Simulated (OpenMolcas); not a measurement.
## Mn³⁺: multiconfigurational calculation

System: Mn³⁺, among 5 point charges of −1.5 e at 2.23 Å, square pyramid (C4v), axial distortion 1.17, whose field is part of the energies.
Method: state-averaged SS-CASPT2, IPEA shift 0.25, imaginary shift 0.1 hartree, closed shells 3s 3p correlated, active space 4 electrons in the shell 3d, basis ANO-RCC-VDZP, DKH2 scalar Hamiltonian, spin-orbit coupling by RASSI with atomic mean-field integrals (OpenMolcas).

**Input**
```
&GATEWAY
Coord
1

Mn 0.0 0.0 0.0
Basis=ANO-RCC-VDZP
Group=NoSym
NoMove
AngMom=0.0 0.0 0.0
AMFI
XField
5 Angstrom 0
2.230000 0.000000 0.000000 -1.500000
0.000000 2.230000 0.000000 -1.500000
-2.230000 0.000000 0.000000 -1.500000
0.000000 -2.230000 0.000000 -1.500000
0.000000 0.000000 2.609100 -1.500000
&SEWARD
&RASSCF
FileOrb=start.orb
Symmetry=1
Spin=5
nActEl=4 0 0
Inactive=9
Ras2=5
CIRoot=5 5 1
SDav=5
CIMx=300
Iter=120 100
PrWF=0.3
OrbListing=Nothing
MaxOrb=0
>>> COPY $Project.JobIph JOB001
&RASSCF
FileOrb=start.orb
Symmetry=1
Spin=3
nActEl=4 0 0
Inactive=9
Ras2=5
CIRoot=45 45 1
SDav=45
CIMx=300
Iter=120 100
PrWF=0.3
OrbListing=Nothing
MaxOrb=0
>>> COPY $Project.JobIph JOB002
&RASSCF
FileOrb=start.orb
Symmetry=1
Spin=1
nActEl=4 0 0
Inactive=9
Ras2=5
CIRoot=50 50 1
SDav=50
CIMx=300
Iter=120 100
PrWF=0.3
OrbListing=Nothing
MaxOrb=0
>>> COPY $Project.JobIph JOB003
&RASSI
NrOfJobIphs=3 5 45 50
1 2 3 4 5
1 2 3 4 5 6 7 8 9 10 11 12 13 14 15 16 17 18 19 20 21 22 23 24 25 26 27
28 29 30 31 32 33 34 35 36 37 38 39 40 41 42 43 44 45
1 2 3 4 5 6 7 8 9 10 11 12 13 14 15 16 17 18 19 20 21 22 23 24 25 26 27
28 29 30 31 32 33 34 35 36 37 38 39 40 41 42 43 44 45 46 47 48 49 50
IphNames
JOB001
JOB002
JOB003
EJob
SpinOrbit
DIPRint=1.0
SOCoupling=1000.0
Subsets=2
Property=9
'ANGMOM' 1 'ANGMOM' 2 'ANGMOM' 3 'MLTPL  1' 1 'MLTPL  1' 2 'MLTPL  1' 3
'AMFI' 1 'AMFI' 2 'AMFI' 3
SOProperty=3
'ANGMOM' 1 'ANGMOM' 2 'ANGMOM' 3
>>> COPY JOB001 $Project.JobIph
&CASPT2
Multistate=5 1 2 3 4 5
NoMult
Frozen=5
IPEA=0.25
Imaginary=0.1
MaxIter=60
WThr=0.0 0.3 0.05
PrWF=0.5
NoMix
>>> COPY JOB002 $Project.JobIph
&CASPT2
Multistate=45 1 2 3 4 5 6 7 8 9 10 11 12 13 14 15 16 17 18 19 20 21 22
23 24 25 26 27 28 29 30 31 32 33 34 35 36 37 38 39 40 41 42 43 44 45
NoMult
Frozen=5
IPEA=0.25
Imaginary=0.1
MaxIter=60
WThr=0.0 0.3 0.05
PrWF=0.5
NoMix
>>> COPY JOB003 $Project.JobIph
&CASPT2
Multistate=50 1 2 3 4 5 6 7 8 9 10 11 12 13 14 15 16 17 18 19 20 21 22
23 24 25 26 27 28 29 30 31 32 33 34 35 36 37 38 39 40 41 42 43 44 45 46
47 48 49 50
NoMult
Frozen=5
IPEA=0.25
Imaginary=0.1
MaxIter=60
WThr=0.0 0.3 0.05
PrWF=0.5
NoMix
```

The file start.orb holds starting orbitals from an earlier step. A driver script formed the levels outside the program, from RASSI's spin-orbit matrix and the CASPT2 energies (for multi-state variants, the effective Hamiltonian), averaged over the components of each term or state. The log and the time are those of the CASPT2 step.

Run as:
```bash
OMP_NUM_THREADS=1 MOLCAS_MEM=1689 MOLCAS_PROJECT=a pymolcas a.inp > a.log  # once for each step of the input, in one work folder
```

**Output (extracts)**
```
--- CASPT2 ---
Orbital specifications:
      -----------------------

      Symmetry species                           1
                                                 a
      Frozen orbitals                            5
      Inactive orbitals                          4
      Active orbitals                            5
      Secondary orbitals                        20
      Deleted orbitals                           0
      Number of basis functions                 34
Type of calculation                        SS-CASPT2
      Fock operator                              state-specific
      IPEA shift                                 0.25
      Real shift                                 0.00
      Imaginary shift                            0.10
      The input orbitals will be transformed to quasi-canonical
Reference energy:       -1160.6058177964
      E2 (Non-variational):      -0.2601952743
      Shift correction:          -0.0000738990
      E2 (Variational):          -0.2602691732
      Total energy:           -1160.8660869696
      Residual norm:              0.0000007226
      Reference weight:           0.96100
      Contributions to the CASPT2 correlation energy
      Active & Virtual Only:         -0.0322457275
      One Inactive Excited:          -0.1268912094
      Two Inactive Excited:          -0.1010583374
Reference energy:       -1160.5989862556
      E2 (Non-variational):      -0.2592387115
      Shift correction:          -0.0000717356
      E2 (Variational):          -0.2593104471
      Total energy:           -1160.8582967027
      Residual norm:              0.0000007596
      Reference weight:           0.96140
      Contributions to the CASPT2 correlation energy
      Active & Virtual Only:         -0.0317050433
      One Inactive Excited:          -0.1266336193
      Two Inactive Excited:          -0.1009000489
::    CASPT2 Root  1     Total energy:  -1160.86608697
::    CASPT2 Root  2     Total energy:  -1160.85829670
::    CASPT2 Root  3     Total energy:  -1160.84395672
::    CASPT2 Root  4     Total energy:  -1160.84395672
::    CASPT2 Root  5     Total energy:  -1160.84149022
--- CASPT2 ---
Orbital specifications:
      -----------------------

      Symmetry species                           1
                                                 a
      Frozen orbitals                            5
      Inactive orbitals                          4
      Active orbitals                            5
      Secondary orbitals                        20
      Deleted orbitals                           0
      Number of basis functions                 34
Type of calculation                        SS-CASPT2
      Fock operator                              state-specific
      IPEA shift                                 0.25
      Real shift                                 0.00
      Imaginary shift                            0.10
      The input orbitals will be transformed to quasi-canonical
Reference energy:       -1160.4941958496
      E2 (Non-variational):      -0.2651690145
      Shift correction:          -0.0000839569
      E2 (Variational):          -0.2652529714
      Total energy:           -1160.7594488209
      Residual norm:              0.0000003413
      Reference weight:           0.95918
      Contributions to the CASPT2 correlation energy
      Active & Virtual Only:         -0.0326829308
      One Inactive Excited:          -0.1356305872
      Two Inactive Excited:          -0.0968554965
Reference energy:       -1160.4937670070
      E2 (Non-variational):      -0.2651922102
      Shift correction:          -0.0000853805
      E2 (Variational):          -0.2652775908
      Total energy:           -1160.7590445978
      Residual norm:              0.0000003417
      Reference weight:           0.95907
      Contributions to the CASPT2 correlation energy
      Active & Virtual Only:         -0.0329049215
      One Inactive Excited:          -0.1354217423
      Two Inactive Excited:          -0.0968655464
::    CASPT2 Root  1     Total energy:  -1160.75944882
::    CASPT2 Root  2     Total energy:  -1160.75904460
::    CASPT2 Root  3     Total energy:  -1160.75904460
::    CASPT2 Root  4     Total energy:  -1160.75797172
::    CASPT2 Root  5     Total energy:  -1160.75433007
::    CASPT2 Root  6     Total energy:  -1160.75241332
::    CASPT2 Root  7     Total energy:  -1160.75241333
::    CASPT2 Root  8     Total energy:  -1160.75184865
::    CASPT2 Root  9     Total energy:  -1160.75065394
::    CASPT2 Root 10     Total energy:  -1160.74643080
::    CASPT2 Root 11     Total energy:  -1160.74643081
::    CASPT2 Root 12     Total energy:  -1160.75379358
::    CASPT2 Root 13     Total energy:  -1160.74947118
::    CASPT2 Root 14     Total energy:  -1160.74947118
::    CASPT2 Root 15     Total energy:  -1160.74680205
::    CASPT2 Root 16     Total energy:  -1160.74692561
::    CASPT2 Root 17     Total energy:  -1160.74692562
::    CASPT2 Root 18     Total energy:  -1160.74633702
::    CASPT2 Root 19     Total energy:  -1160.73972666
::    CASPT2 Root 20     Total energy:  -1160.73704767
::    CASPT2 Root 21     Total energy:  -1160.73704767
::    CASPT2 Root 22     Total energy:  -1160.73303406
::    CASPT2 Root 23     Total energy:  -1160.73242974
::    CASPT2 Root 24     Total energy:  -1160.73242974
::    CASPT2 Root 25     Total energy:  -1160.73073839
::    CASPT2 Root 26     Total energy:  -1160.72718137
::    CASPT2 Root 27     Total energy:  -1160.72269859
::    CASPT2 Root 28     Total energy:  -1160.72444391
::    CASPT2 Root 29     Total energy:  -1160.72121410
::    CASPT2 Root 30     Total energy:  -1160.72121409
--- CASPT2 ---
Orbital specifications:
      -----------------------

      Symmetry species                           1
                                                 a
      Frozen orbitals                            5
      Inactive orbitals                          4
      Active orbitals                            5
      Secondary orbitals                        20
      Deleted orbitals                           0
      Number of basis functions                 34
Type of calculation                        SS-CASPT2
      Fock operator                              state-specific
      IPEA shift                                 0.25
      Real shift                                 0.00
      Imaginary shift                            0.10
      The input orbitals will be transformed to quasi-canonical
Reference energy:       -1160.4438403802
      E2 (Non-variational):      -0.2666519313
      Shift correction:          -0.0000875761
      E2 (Variational):          -0.2667395074
      Total energy:           -1160.7105798876
      Residual norm:              0.0000001849
      Reference weight:           0.95866
      Contributions to the CASPT2 correlation energy
      Active & Virtual Only:         -0.0318758351
      One Inactive Excited:          -0.1415074415
      Two Inactive Excited:          -0.0932686548
Reference energy:       -1160.4434507693
      E2 (Non-variational):      -0.2668243740
      Shift correction:          -0.0000871578
      E2 (Variational):          -0.2669115317
      Total energy:           -1160.7103623011
      Residual norm:              0.0000001648
      Reference weight:           0.95873
      Contributions to the CASPT2 correlation energy
      Active & Virtual Only:         -0.0318374015
      One Inactive Excited:          -0.1413776699
      Two Inactive Excited:          -0.0936093025
::    CASPT2 Root  1     Total energy:  -1160.71057989
::    CASPT2 Root  2     Total energy:  -1160.71036230
::    CASPT2 Root  3     Total energy:  -1160.71036230
::    CASPT2 Root  4     Total energy:  -1160.71018298
::    CASPT2 Root  5     Total energy:  -1160.70215707
::    CASPT2 Root  6     Total energy:  -1160.70413570
::    CASPT2 Root  7     Total energy:  -1160.70413570
::    CASPT2 Root  8     Total energy:  -1160.70644787
::    CASPT2 Root  9     Total energy:  -1160.70478992
::    CASPT2 Root 10     Total energy:  -1160.70338447
::    CASPT2 Root 11     Total energy:  -1160.70338447
::    CASPT2 Root 12     Total energy:  -1160.70387041
::    CASPT2 Root 13     Total energy:  -1160.70025551
::    CASPT2 Root 14     Total energy:  -1160.69588720
::    CASPT2 Root 15     Total energy:  -1160.69588720
::    CASPT2 Root 16     Total energy:  -1160.69084612
::    CASPT2 Root 17     Total energy:  -1160.69086734
::    CASPT2 Root 18     Total energy:  -1160.68923779
::    CASPT2 Root 19     Total energy:  -1160.69483366
::    CASPT2 Root 20     Total energy:  -1160.69578284
::    CASPT2 Root 21     Total energy:  -1160.69376501
::    CASPT2 Root 22     Total energy:  -1160.69376501
::    CASPT2 Root 23     Total energy:  -1160.68925599
::    CASPT2 Root 24     Total energy:  -1160.66429459
::    CASPT2 Root 25     Total energy:  -1160.66429459
::    CASPT2 Root 26     Total energy:  -1160.66938246
::    CASPT2 Root 27     Total energy:  -1160.66571985
::    CASPT2 Root 28     Total energy:  -1160.66140773
::    CASPT2 Root 29     Total energy:  -1160.64624588
::    CASPT2 Root 30     Total energy:  -1160.64108115
```

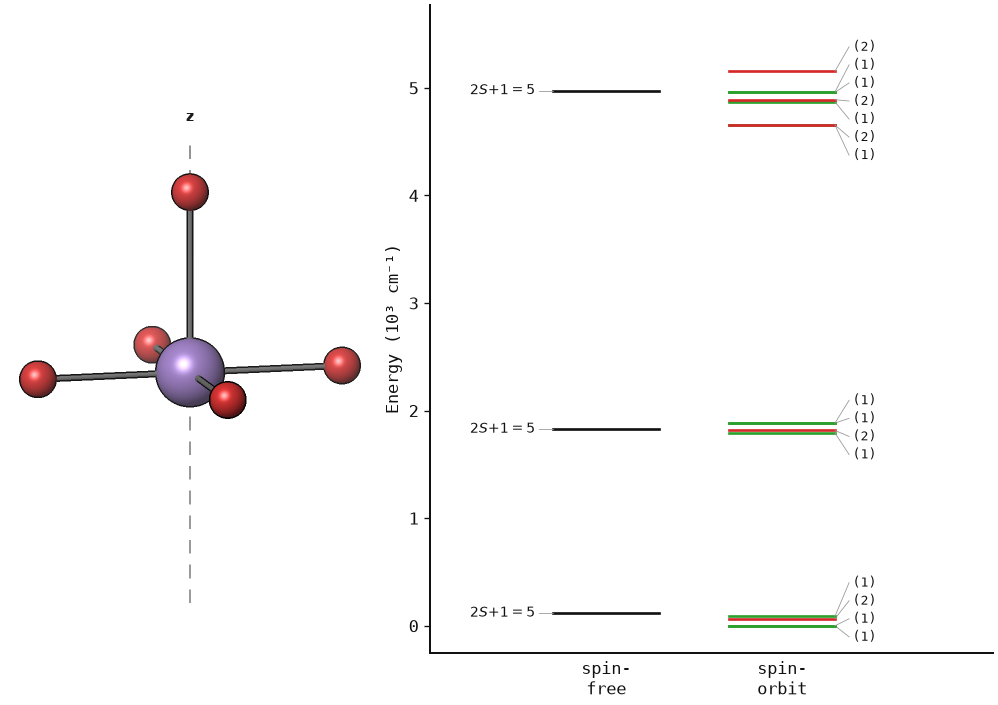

Mn³⁺ (3d⁴) among 5 point charges of −1.5 e at 2.23 Å, arranged as: square pyramid (C4v), axial distortion 1.17, with its levels. Labels give the representation in O, Td, D4 or D3 as the site allows (double group for half-integer spin) where it could be assigned and, in brackets, the degeneracy; spin-free states, where drawn, share the zero of the spin-orbit levels. The ground level is non-degenerate, 100 % from states of spin multiplicity 5. The next level lies only 0.15 cm⁻¹ higher, so the two form a quasi-doublet; the first real gap is 65 cm⁻¹.

**Results in brief**

| quantity | value |
| --- | --- |
| outcome | converged |
| energy of the lowest spin-free term | −1160.86609 hartree |
| energy of the lowest spin-orbit level | −1160.86661 hartree |
| CASPT2 correlation energy | −0.2603 hartree |
| largest spread among components of a term | 0.0 cm⁻¹ |
| lowest reference weight | 0.947 |
| hardware | 1 thread of Arm Neoverse V1, 24 GiB of memory available, shared host |
| wall time | 9.2 s |

**Remarks**

Caveats: point charges lack covalency, field too small at true ligand charges; small active space favours high spin, ground spin may be wrong.
